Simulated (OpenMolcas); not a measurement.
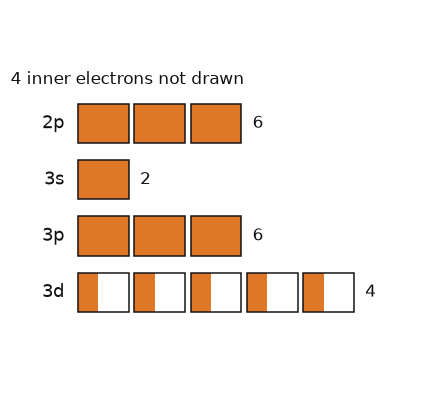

The outer shells of the leading configuration of the lowest level: a box for each of the 2l + 1 orbitals, shaded by the share of the shell that is filled, with the electron count at the right.

Multiconfigurational calculation: Mn³⁺ (part 1 of 2)

System: Mn³⁺, among 6 point charges of −2 e at 2.01 Å, tetragonal octahedron (D4h), axial distortion 1.04, whose field is part of the energies.
Method: state-averaged CASSCF, active space 4 electrons in the shell 3d, basis ANO-RCC-VDZP, DKH2 scalar Hamiltonian, spin-orbit coupling by RASSI with atomic mean-field integrals (OpenMolcas).

### The input
```
&GATEWAY
Coord
1

Mn 0.0 0.0 0.0
Basis=ANO-RCC-VDZP
Group=XYZ
NoMove
AngMom=0.0 0.0 0.0
AMFI
XField
3 Angstrom 0
2.010000 0.000000 0.000000 -2.000000
0.000000 2.010000 0.000000 -2.000000
0.000000 0.000000 2.090400 -2.000000
&SEWARD
&RASSCF
FileOrb=start.orb
Symmetry=1
Spin=5
nActEl=4 0 0
Inactive=3 6
Ras2=5 0
CIRoot=5 5 1
SDav=5
CIMx=300
Iter=120 100
PrWF=0.3
OrbListing=Nothing
MaxOrb=0
>>> COPY $Project.JobIph JOB001
&RASSCF
FileOrb=start.orb
Symmetry=1
Spin=3
nActEl=4 0 0
Inactive=3 6
Ras2=5 0
CIRoot=45 45 1
SDav=45
CIMx=300
Iter=120 100
PrWF=0.3
OrbListing=Nothing
MaxOrb=0
>>> COPY $Project.JobIph JOB002
&RASSCF
FileOrb=start.orb
Symmetry=1
Spin=1
nActEl=4 0 0
Inactive=3 6
Ras2=5 0
CIRoot=50 50 1
SDav=50
CIMx=300
Iter=120 100
PrWF=0.3
OrbListing=Nothing
MaxOrb=0
>>> COPY $Project.JobIph JOB003
&RASSI
NrOfJobIphs=3 5 45 50
1 2 3 4 5
1 2 3 4 5 6 7 8 9 10 11 12 13 14 15 16 17 18 19 20 21 22 23 24 25 26 27
28 29 30 31 32 33 34 35 36 37 38 39 40 41 42 43 44 45
1 2 3 4 5 6 7 8 9 10 11 12 13 14 15 16 17 18 19 20 21 22 23 24 25 26 27
28 29 30 31 32 33 34 35 36 37 38 39 40 41 42 43 44 45 46 47 48 49 50
IphNames
JOB001
JOB002
JOB003
EJob
SpinOrbit
DIPRint=1.0
SOCoupling=1000.0
Subsets=2
Property=9
'ANGMOM' 1 'ANGMOM' 2 'ANGMOM' 3 'MLTPL  1' 1 'MLTPL  1' 2 'MLTPL  1' 3
'AMFI' 1 'AMFI' 2 'AMFI' 3
SOProperty=3
'ANGMOM' 1 'ANGMOM' 2 'ANGMOM' 3
```

The file start.orb holds starting orbitals from an earlier step. A driver script formed the levels outside the program, from RASSI's spin-orbit matrix and the active-space energies, averaged over the components of each term or state.

Hardware: 1 CPU thread, shared host.

### Output (extracts)
```
--- SEWARD ---
Basis set label: MN.ANO-RCC...5S4P2D1F.

      Electronic valence basis set:
      ------------------
      Associated Effective Charge  25.000000 au
      Associated Actual Charge     25.000000 au
      Nuclear Model: Point charge

      Shell  nPrim  nBasis  Cartesian Spherical Contaminant
         s      21       5        X
         p      15       4        X
         d      10       2                 X
         f       6       1                 X
                  Relativistic Douglas-Kroll-Hess integrals:
                    - DKH order of Hamiltonian: 2
                    - DKH order of Properties : 0
                  Atomic mean-field integrals
--- RASSCF ---
Wave function specifications:
      -----------------------------

      Number of closed shell electrons          18
      Number of electrons in active shells       4
      Max number of holes in RAS1 space          0
      Max nr of electrons in RAS3 space          0
      Number of inactive orbitals                9
      Number of active orbitals                  5
      Number of secondary orbitals              20
      Spin quantum number                      2.0
      State symmetry                             1
Orbital specifications:
      -----------------------

      Symmetry species                           1   2
                                                ag  au
      Frozen orbitals                            0   0
      Inactive orbitals                          3   6
      Active orbitals                            5   0
      RAS1 orbitals                              0   0
      RAS2 orbitals                              5   0
      RAS3 orbitals                              0   0
      Secondary orbitals                         7  13
      Deleted orbitals                           0   0
      Number of basis functions                 15  19
      Number of CSFs                             5
      Number of root(s) required                 5
      Iter CI   SX   CI       RASSCF       Energy    max ROT     max BLB   max BLB  Level Ln srch  Step   QN
          iter iter root      energy       change     param      element    value   shift minimum  type update
 Nr of preliminary CI iterations:   1
      Total energies have been shifted. Add                -1000.00 au
        1   1    7    0  -164.58286111    0.00E+00  -1.79E-01*   5  11 2 -3.34E-01*  0.09   0.00    SX    NO
        2   1    7    0  -164.73919461   -1.56E-01* -5.04E-02    6  12 2  2.19E-01*  0.35   0.00    SX    NO
        3   1    6    0  -164.75857173   -1.94E-02* -2.13E-02    5  11 2 -5.58E-02*  0.25   0.00    SX    NO
        4   1    6    0  -164.76079057   -2.22E-03*  8.34E-03    6  12 2  2.72E-02*  0.29   0.00    SX    NO
        5   1    6    0  -164.76117809   -3.88E-04*  2.43E-03    5  11 2 -1.02E-02*  0.27   0.72    QN   YES
        6   1    5    0  -164.76125167   -7.36E-05* -3.98E-05    1  10 2  6.54E-05   0.28   1.01    QN   YES
        7   1    4    0  -164.76125168   -1.05E-08* -6.19E-06    6  12 2  2.06E-05   0.28   1.17    QN   YES
        8   1    3    0  -164.76125168   -3.50E-10  -8.79E-07    6  12 2  1.69E-06   0.28   1.03    QN   YES
      Convergence after  8 iterations
        9   1    3    0  -164.76125168   -2.73E-12  -8.79E-07    6   9 2 -1.20E-07   0.28   1.03    QN   YES
      Natural orbitals and occupation numbers for root  1
      sym 1:   1.000000   1.000000  -0.000000   1.000000   1.000000
      Natural orbitals and occupation numbers for root  2
      sym 1:   1.000000   1.000000   0.000000   1.000000   1.000000
      Natural orbitals and occupation numbers for root  3
      sym 1:  -0.000000   1.000000   1.000000   1.000000   1.000000
::    RASSCF root number  1 Total energy:  -1164.77335526
::    RASSCF root number  2 Total energy:  -1164.76700859
::    RASSCF root number  3 Total energy:  -1164.75771844
::    RASSCF root number  4 Total energy:  -1164.75408806
::    RASSCF root number  5 Total energy:  -1164.75408806
--- RASSCF ---
Wave function specifications:
      -----------------------------

      Number of closed shell electrons          18
      Number of electrons in active shells       4
      Max number of holes in RAS1 space          0
      Max nr of electrons in RAS3 space          0
      Number of inactive orbitals                9
      Number of active orbitals                  5
      Number of secondary orbitals              20
      Spin quantum number                      1.0
      State symmetry                             1
Orbital specifications:
      -----------------------

      Symmetry species                           1   2
                                                ag  au
      Frozen orbitals                            0   0
      Inactive orbitals                          3   6
      Active orbitals                            5   0
      RAS1 orbitals                              0   0
      RAS2 orbitals                              5   0
      RAS3 orbitals                              0   0
      Secondary orbitals                         7  13
      Deleted orbitals                           0   0
      Number of basis functions                 15  19
      Number of CSFs                            45
      Number of root(s) required                45
      Iter CI   SX   CI       RASSCF       Energy    max ROT     max BLB   max BLB  Level Ln srch  Step   QN
          iter iter root      energy       change     param      element    value   shift minimum  type update
 Nr of preliminary CI iterations:   1
      Total energies have been shifted. Add                -1000.00 au
        1   1    5    0  -164.59721181    0.00E+00   1.59E-02    7  14 1 -1.79E-02*  0.27   0.00    SX    NO
        2   1    6    0  -164.59834733   -1.14E-03* -2.85E-03    5  11 2 -1.80E-02*  0.25   0.00    SX    NO
        3   1    6    0  -164.59845852   -1.11E-04* -2.03E-03    4  12 2  4.05E-03*  0.25   0.00    SX    NO
        4   1    6    0  -164.59847495   -1.64E-05*  6.81E-04    6  10 2 -2.43E-03*  0.25   0.00    SX    NO
        5   1    5    0  -164.59847771   -2.76E-06* -2.29E-04    4  12 2  8.82E-04*  0.25   0.71    QN   YES
        6   1    4    0  -164.59847830   -5.95E-07* -6.70E-06    6  10 2 -1.77E-05   0.25   1.00    QN   YES
        7   1    3    0  -164.59847831   -5.23E-10   1.49E-06    6  10 2 -4.48E-06   0.25   1.25    QN   YES
      Convergence after  7 iterations
        8   1    3    0  -164.59847831   -2.50E-11   1.49E-06    4  12 2  8.50E-08   0.25   1.25    QN   YES
      Natural orbitals and occupation numbers for root  1
      sym 1:   1.680551   1.011888   0.120171   0.979323   0.208068
      Natural orbitals and occupation numbers for root  2
      sym 1:   0.979323   1.011888   0.208068   1.680551   0.120171
      Natural orbitals and occupation numbers for root  3
      sym 1:   1.567547   0.996640   0.075714   0.996640   0.363461
::    RASSCF root number  1 Total energy:  -1164.67111885
::    RASSCF root number  2 Total energy:  -1164.67111885
::    RASSCF root number  3 Total energy:  -1164.66966312
::    RASSCF root number  4 Total energy:  -1164.66359093
::    RASSCF root number  5 Total energy:  -1164.66101116
::    RASSCF root number  6 Total energy:  -1164.65703086
::    RASSCF root number  7 Total energy:  -1164.65678276
::    RASSCF root number  8 Total energy:  -1164.65678276
::    RASSCF root number  9 Total energy:  -1164.65553467
::    RASSCF root number 10 Total energy:  -1164.65553467
::    RASSCF root number 11 Total energy:  -1164.65518392
::    RASSCF root number 12 Total energy:  -1164.64652746
::    RASSCF root number 13 Total energy:  -1164.64439934
::    RASSCF root number 14 Total energy:  -1164.64318781
::    RASSCF root number 15 Total energy:  -1164.64318781
::    RASSCF root number 16 Total energy:  -1164.63995581
::    RASSCF root number 17 Total energy:  -1164.63743440
::    RASSCF root number 18 Total energy:  -1164.63739641
::    RASSCF root number 19 Total energy:  -1164.63739641
::    RASSCF root number 20 Total energy:  -1164.62935505
::    RASSCF root number 21 Total energy:  -1164.62862647
::    RASSCF root number 22 Total energy:  -1164.62828902
::    RASSCF root number 23 Total energy:  -1164.62828902
::    RASSCF root number 24 Total energy:  -1164.62644038
::    RASSCF root number 25 Total energy:  -1164.62457744
::    RASSCF root number 26 Total energy:  -1164.62304862
::    RASSCF root number 27 Total energy:  -1164.62304862
::    RASSCF root number 28 Total energy:  -1164.61573007
::    RASSCF root number 29 Total energy:  -1164.61573007
::    RASSCF root number 30 Total energy:  -1164.61536916
--- RASSCF ---
Wave function specifications:
      -----------------------------

      Number of closed shell electrons          18
      Number of electrons in active shells       4
      Max number of holes in RAS1 space          0
      Max nr of electrons in RAS3 space          0
      Number of inactive orbitals                9
      Number of active orbitals                  5
      Number of secondary orbitals              20
      Spin quantum number                      0.0
      State symmetry                             1
Orbital specifications:
      -----------------------

      Symmetry species                           1   2
                                                ag  au
      Frozen orbitals                            0   0
      Inactive orbitals                          3   6
      Active orbitals                            5   0
      RAS1 orbitals                              0   0
      RAS2 orbitals                              5   0
      RAS3 orbitals                              0   0
      Secondary orbitals                         7  13
      Deleted orbitals                           0   0
      Number of basis functions                 15  19
      Number of CSFs                            50
      Number of root(s) required                50
      Iter CI   SX   CI       RASSCF       Energy    max ROT     max BLB   max BLB  Level Ln srch  Step   QN
          iter iter root      energy       change     param      element    value   shift minimum  type update
 Nr of preliminary CI iterations:   1
      Total energies have been shifted. Add                -1000.00 au
        1   1    5    0  -164.51772674    0.00E+00   7.67E-03    4  12 1 -8.57E-03*  0.25   0.00    SX    NO
        2   1    6    0  -164.51801054   -2.84E-04* -1.51E-03    4  12 2 -9.21E-03*  0.24   0.00    SX    NO
        3   1    5    0  -164.51803978   -2.92E-05* -1.03E-03    4  12 2  2.19E-03*  0.24   0.00    SX    NO
        4   1    5    0  -164.51804433   -4.55E-06*  3.64E-04    4  12 2 -1.30E-03*  0.24   0.00    SX    NO
        5   1    4    0  -164.51804514   -8.06E-07* -1.22E-04    4  12 2  4.92E-04*  0.24   0.70    QN   YES
        6   1    3    0  -164.51804532   -1.83E-07* -2.84E-06    5  11 2 -8.88E-06   0.24   1.00    QN   YES
        7   1    3    0  -164.51804532   -1.23E-10   6.56E-07    5  11 2 -2.11E-06   0.24   1.27    QN   YES
      Convergence after  7 iterations
        8   1    3    0  -164.51804532   -7.05E-12   6.56E-07    4  12 2  4.81E-08   0.24   1.27    QN   YES
      Natural orbitals and occupation numbers for root  1
      sym 1:   1.087440   0.179776   0.892832   1.710206   0.129745
      Natural orbitals and occupation numbers for root  2
      sym 1:   1.710206   0.129745   1.087440   0.892832   0.179776
      Natural orbitals and occupation numbers for root  3
      sym 1:   1.318615   0.216275   0.821925   1.318615   0.324570
::    RASSCF root number  1 Total energy:  -1164.61888061
::    RASSCF root number  2 Total energy:  -1164.61888061
::    RASSCF root number  3 Total energy:  -1164.61855353
::    RASSCF root number  4 Total energy:  -1164.61667051
::    RASSCF root number  5 Total energy:  -1164.61584101
::    RASSCF root number  6 Total energy:  -1164.60848717
::    RASSCF root number  7 Total energy:  -1164.60710437
::    RASSCF root number  8 Total energy:  -1164.60710437
::    RASSCF root number  9 Total energy:  -1164.60568848
::    RASSCF root number 10 Total energy:  -1164.60488380
::    RASSCF root number 11 Total energy:  -1164.60388416
::    RASSCF root number 12 Total energy:  -1164.60301990
::    RASSCF root number 13 Total energy:  -1164.60301990
::    RASSCF root number 14 Total energy:  -1164.59473000
::    RASSCF root number 15 Total energy:  -1164.59335236
::    RASSCF root number 16 Total energy:  -1164.59335236
::    RASSCF root number 17 Total energy:  -1164.59068023
::    RASSCF root number 18 Total energy:  -1164.58819167
::    RASSCF root number 19 Total energy:  -1164.57744483
::    RASSCF root number 20 Total energy:  -1164.57742498
::    RASSCF root number 21 Total energy:  -1164.57603642
::    RASSCF root number 22 Total energy:  -1164.57603642
::    RASSCF root number 23 Total energy:  -1164.56431963
::    RASSCF root number 24 Total energy:  -1164.56127640
::    RASSCF root number 25 Total energy:  -1164.55283823
::    RASSCF root number 26 Total energy:  -1164.54554876
::    RASSCF root number 27 Total energy:  -1164.54554876
::    RASSCF root number 28 Total energy:  -1164.54418877
::    RASSCF root number 29 Total energy:  -1164.52319738
::    RASSCF root number 30 Total energy:  -1164.52224216
```

(Continued in part 2.) Outcome of the run: converged.

Cost: the OpenMolcas run behind this needed 24 s (wall time) on one thread (processor not recorded).
